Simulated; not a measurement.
# InAs (F-43m): optical mode 2, moving along [110] against strain, fitted and tested on a withheld row

The database entry behind the starting cell differs from later determinations by our own check (about 0.4 % short), so it need not match the best structure at ambient conditions.

System: InAs (F-43m), 1 As and 1 In in the cell. From the study “InAs (F-43m): modes against uniaxial strain along [110]”.

Method: DFT LDA, scalar-relativistic, plane waves, PAW; PAW set soft_1. Settings shared by all rows: cutoff 420 eV, 12×12×12 k-mesh, Gaussian occupations. These are harmonic frequencies at zero temperature: anharmonic shifts, linewidths and thermal expansion are left out. The PAW files were made for PBE; the program adapts parts of them to the functional of the run, but their partial waves stay those of PBE, an approximation that was not tested in this session. Only the zone centre was solved, so an instability at another wavevector cannot show here. The k mesh is shifted off Γ, so the gap on the mesh misses a band edge that lies there. The shift also lowers the symmetry that the program can use, which splits degenerate modes slightly; labels are left out.

Optical modes are counted from below at rest and tracked from member to member by their patterns, and modes that stay within 0.3 cm⁻¹ of each other stand once; labels, where given, are those at rest; the edges not held and the atoms are relaxed in each cell; all runs use 12×12×12 k points and Gaussian smearing of 0.015 eV.

The table, with one value held back:

```csv
strain (%),"optical mode 2, moving along [110] (cm⁻¹)"
-4,219.31
-3,218.75
-2,217.88
-1,216.73
0,215.26
1,213.50
2,211.44
3,209.09
4,?
```

Fit the rows given and predict the optical mode 2, moving along [110] at strain = 4 %.

**Law.** A mode that keeps its pattern shifts smoothly with strain, linearly at first; a cubic holds the slope and its change. In symbols, ω = c0 + c1 x + c2 x² + c3 x³, x in %, with optical mode 2, moving along [110] in cm⁻¹.

**Fit.** Least squares on 8 rows gives c0 = 215.261, c1 = -1.6118, c2 = -0.1491 and c3 = 2.0202e-4.

```
strain (%)  computed      fit  computed − fit
        -4    219.31  219.310           0.000
        -3    218.75  218.749           0.001
        -2    217.88  217.887          -0.007
        -1    216.73  216.723           0.007
         0    215.26  215.261          -0.001
         1    213.50  213.500           0.000
         2    211.44  211.443          -0.003
         3    209.09  209.089           0.001
```

At zero strain the mode shifts by -1.61 cm⁻¹, or -0.749 %, for each percent of strain.

**Prediction.** At strain = 4 % the law predicts 206.441 cm⁻¹. The computed value is 206.43 cm⁻¹, 0.011 below the prediction (under 0.1 % of it). The row lies beyond the fitted rows, so this is an extrapolation. The miss is 3.2 times the rms residual of the fit, 0.003.

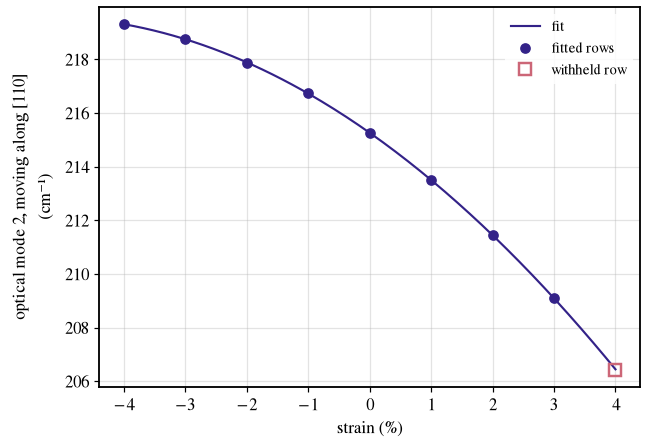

The rows, the fitted law and the withheld row.

Wall times in the study that this comes from, which may hold more runs than are used here (LDA, InAs, 2 atoms, k-mesh 12×12×12, cutoff 420 eV), all on 4 threads of Arm Neoverse V1, shared host:

| run | runs | wall time |
| --- | --- | --- |
| cell relaxation | 10 | 7.9 to 63 s each |
| DFPT phonons | 9 | 40 s to 1.9 min each |

[Logs are printed without paths, hosts, clocks, repeated set-up lines and the standing remarks that a program may print on its own settings, such as how far it seeks lower states.]

[Hosts, paths, dates, database ids (printed as entryN), source tags and the programs' standing remarks are cut or masked in the printed files.]
